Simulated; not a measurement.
The system is TePb, space group Fm-3m.

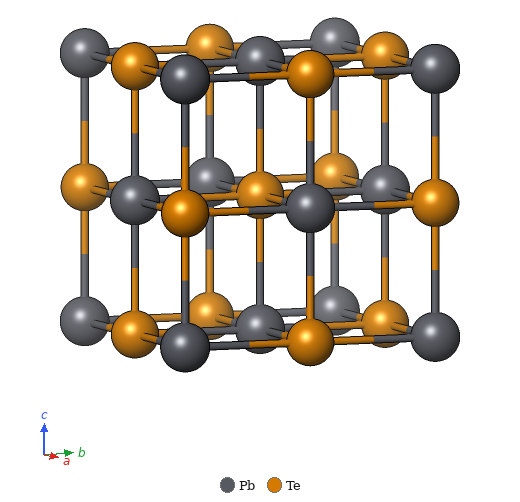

The structure (lead dark grey, tellurium orange). Some periodic images of atoms are drawn too.

```
Pb Te
1.0
     0.00000    3.23100    3.23100
     3.23100    0.00000    3.23100
     3.23100    3.23100    0.00000
Pb Te
1 1
Direct
  0.00000 0.00000 0.00000
  0.50000 0.50000 0.50000
```

Level of theory: DFT, PBE, plane waves, norm-conserving files, scalar-relativistic, independent-particle optical response without local fields. Run with response mesh 10×10×10, line width 0.2 eV, cutoff 1120 eV, fixed occupations. Excitons and phonon-assisted transitions are missing, and so are local fields; PBE gaps are as a rule too small, which pulls the onset down and ε∞ up, while the missing spin-orbit coupling works the other way with such heavy atoms.

Predict the Im ε against photon energy.

Light drives vertical transitions, so the absorption sets in only above the least direct gap, 0.73 eV, apart from the broadening. The Im ε, any direction has its highest peak at 1.9 eV. It passes 3 % of its top at 1.05 eV.

The Im ε, any direction has structure finer than the step of the table below, so its rows give means over 2 eV, whole bins alone (the curve runs from 0 to 22 eV). Peaks (eV: height): 1.9: 87.1.

Im ε, any direction against photon energy; means over each step:

| photon energy (eV) | Im ε, any direction |
| --- | --- |
| 2 | 37.9 |
| 4 | 4.52 |
| 6 | 3.91 |
| 8 | 2.58 |
| 10 | 1.47 |
| 12 | 0.707 |
| 14 | 0.406 |
| 16 | 0.264 |
| 18 | 0.386 |
| 20 | 0.406 |

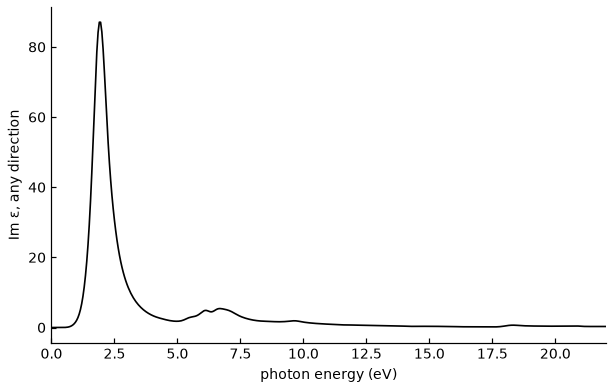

Im ε, any direction, plotted against photon energy.

Wall times in the study that this comes from, which may hold more runs than are used here (TePb, 2 atoms, k-mesh 6×6×6), all on 4 threads of AMD EPYC 9R45 (Zen 5), shared host:

| run | level | cutoff | dense mesh | wall time |
| --- | --- | --- | --- | --- |
| SCF and bands | PBE | 420 eV | – | 0.52 s |
| SCF and optical response | PBE | 420 eV | 10×10×10 | 4.5 s |
| dielectric response | PBE | 420 eV | – | 12 s |
| SCF and optical response | PBE | 420 eV | 9×9×9 | 1.9 s |
| SCF and optical response | PBE | 1120 eV | 10×10×10 | 10 s |
| SCF and optical response | PBE, LAPW | 209.1 eV | 10×10×10 | 6.5 s |

[Logs are printed without paths, hosts, clocks, repeated set-up lines and the standing remarks that a program may print on its own settings, such as how far it seeks lower states.]

[Hosts, paths, dates, database ids (printed as entryN), source tags and the programs' standing remarks are cut or masked in the printed files.]
